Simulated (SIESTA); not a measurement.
**YSb: 7 runs along one coordinate**

System: YSb (2 atoms in the cell).
Method: Kohn-Sham DFT of a periodic cell, PBE, PseudoDojo 0.4 standard, converted to PSML, no spin polarisation (SIESTA 5.4.2).

The 7 runs differ only in the geometry, by an even scaling of the cell at fixed fractional positions. The structure derives from an entry of the Crystallography Open Database.

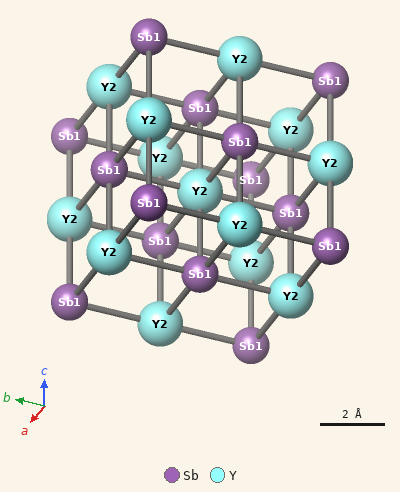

Figure 1. The structure of run 4 (ball-and-stick view of the cell 4 times as large as that of the calculation, set on its symmetry axes, seen at an oblique angle; atoms are numbered from 1 in the order of the input).

**Input file of run 4**
```
SystemName                      YSb
SystemLabel                     YSb
NumberOfSpecies                 2
NumberOfAtoms                   2
%block ChemicalSpeciesLabel
  1  51 Sb
  2  39 Y
%endblock ChemicalSpeciesLabel
%include structure.fdf

%block kgrid.MonkhorstPack
    8   0   0  0.0
    0   8   0  0.0
    0   0   8  0.0
%endblock kgrid.MonkhorstPack
XC.Functional                   GGA
XC.Authors                      PBE
PAO.BasisSize                   DZP
PAO.EnergyShift                 0.002 Ry
Mesh.Cutoff                     800 Ry
OccupationFunction              FD
ElectronicTemperature           0.05 eV
MaxSCFIterations                120
SCF.MustConverge                false
SCF.Mixer.Method                Pulay
SCF.Mixer.Weight                0.25
SCF.Mixer.History               8
SCF.DM.Tolerance                5.0e-05
SCF.H.Tolerance                 1.0e-03 eV
WriteForces                     true
Charge.Mulliken                 end
%block PAO.Basis
  Y 5
  n=4 0 1
    3.797
  n=5 0 2
    9.500 0.000
  n=4 1 1
    4.458
  n=5 1 1
    9.500
  n=4 2 2
    8.826 0.000
%endblock PAO.Basis
```

**File structure.fdf of run 4**
```
LatticeConstant                 1.0 Ang
%block LatticeVectors
     0.0000000000     3.0950000000     3.0950000000
     3.0950000000     0.0000000000     3.0950000000
     3.0950000000     3.0950000000     0.0000000000
%endblock LatticeVectors
AtomicCoordinatesFormat         Fractional
%block AtomicCoordinatesAndAtomicSpecies
     0.0000000000     0.0000000000     0.0000000000  1  Sb
     0.5000000000     0.5000000000     0.5000000000  2  Y
%endblock AtomicCoordinatesAndAtomicSpecies
```

Command:
```bash
siesta < YSb.fdf > YSb.out 2>&1
```

Run 5 differs from it as follows:
```diff
-     0.0000000000     3.0950000000     3.0950000000
-     3.0950000000     0.0000000000     3.0950000000
-     3.0950000000     3.0950000000     0.0000000000
+     0.0000000000     3.1154972861     3.1154972861
+     3.1154972861     0.0000000000     3.1154972861
+     3.1154972861     3.1154972861     0.0000000000
```

**Results, with one run withheld**

```tsv
run	volume per atom (Å³)	free energy per atom, from the lowest run given (meV)	pressure (GPa)
1	27.868	29.77	5.10
2	28.461	14.07	3.43
3	29.054	4.45	1.91
4	29.647	0.00	0.55
5	30.240	?	?
6	30.833	4.94	−1.79
7	31.426	13.43	−2.78
```

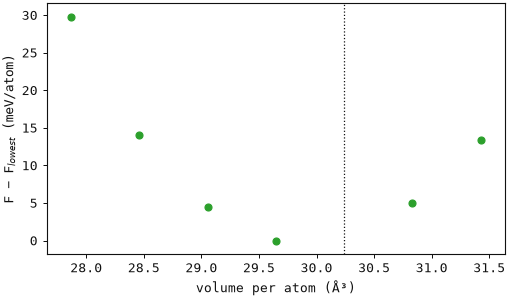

Figure 2. Free energy per atom of the runs given; the dotted line marks run 5.

Fit the runs given and predict run 5.

A cubic polynomial in V^(−2/3) (the Birch–Murnaghan form), fitted to the 6 runs given, misses them by at most 0.05 meV per atom. With x = V^(−2/3) − 0.10473 Å⁻², it reads F = 0.60035 + 2209.1 x + 1.2125e+06 x² + 2.6162e+06 x³ (meV per atom). At run 5 it gives 0.34 meV per atom, and the run itself gives 0.29. The slope of the fit gives a pressure −dF/dV of −0.69 GPa there, and the run prints −0.69 GPa. The fit has its minimum at 29.895 Å³ per atom, where V d²F/dV² gives 61.9 GPa: the bulk modulus at this level, since symmetry fixes the shape and the positions.

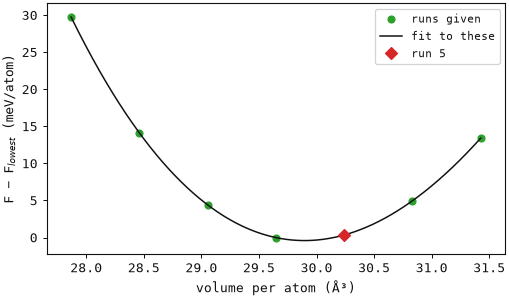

Figure 3. The fit and the withheld run.

**Some lines of the output (run 5)**
```
[...]
outcell: Cell volume (Ang**3)        :     60.4800
stepf: Fermi-Dirac step function
siesta: Etot    =     -3586.800820
siesta: FreeEng =     -3586.803613
        iscf     Eharris(eV)        E_KS(eV)     FreeEng(eV)     dDmax    Ef(eV) dHmax(eV)
siesta: E_KS(eV) =            -3587.0657
siesta: E_KS - E_eggbox =     -3587.0657
siesta: Etot    =     -3587.065727
siesta: FreeEng =     -3587.068188
siesta:         Fermi =      -5.345773
siesta: Cell volume =         60.480048 Ang**3
    Orbital volume contribution        =           3.629690 eV
```

Notes: Points of doubt noted for this run: mulliken charges of long orbitals. With a small basis of atomic orbitals these values can differ much from converged plane-wave results.

Run times: 7 timed runs behind this (PBE single point; inputs of 2 atoms) took 90 s to 1.8 min of wall time each (median 97 s), on one thread of Intel Xeon Platinum 8259CL (Skylake/Cascade Lake). Launch command of the longest: `siesta YSb.fdf > YSb.out 2>&1`. The hosts were shared with other jobs, which can slow a run.
